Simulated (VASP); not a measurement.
# Neighbours in LiCl, shell by shell

LiCl in the cubic space group Fm3̄m, a = 5.058 Å. The picture shows the structure after relaxing cell and atoms with r²SCAN with rVV10 dispersion in VASP.

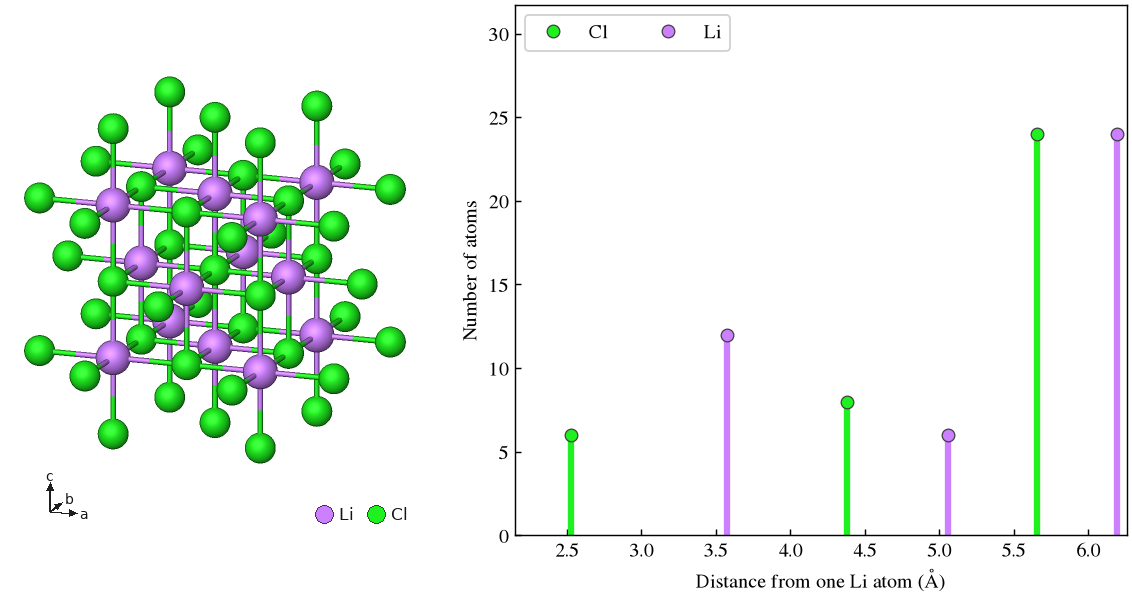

Counting outward from one Li, the atoms come in shells: 6 Cl at 2.53 Å, 12 Li at 3.58 Å, 8 Cl at 4.38 Å and 6 Li at 5.06 Å. These are the distances at which a pair distribution function of the crystal peaks. The nearest other Li atoms lie 3.58 Å away, 1.41 times as far as the first shell.

| distance (Å) | element | atoms |
| --- | --- | --- |
| 2.529 | Cl | 6 |
| 3.577 | Li | 12 |
| 4.381 | Cl | 8 |
| 5.058 | Li | 6 |
| 5.655 | Cl | 24 |
| 6.195 | Li | 24 |

The relaxed cell's volume is 4.9 % smaller than the measured one.

Run time: 5.6 min on 2 MPI ranks of AMD EPYC 7R43 (Zen 3), shared host (VASP, cell relaxation, r2SCAN+rVV10, LiCl, 2 atoms, k-mesh 8×8×8, cutoff 650 eV).
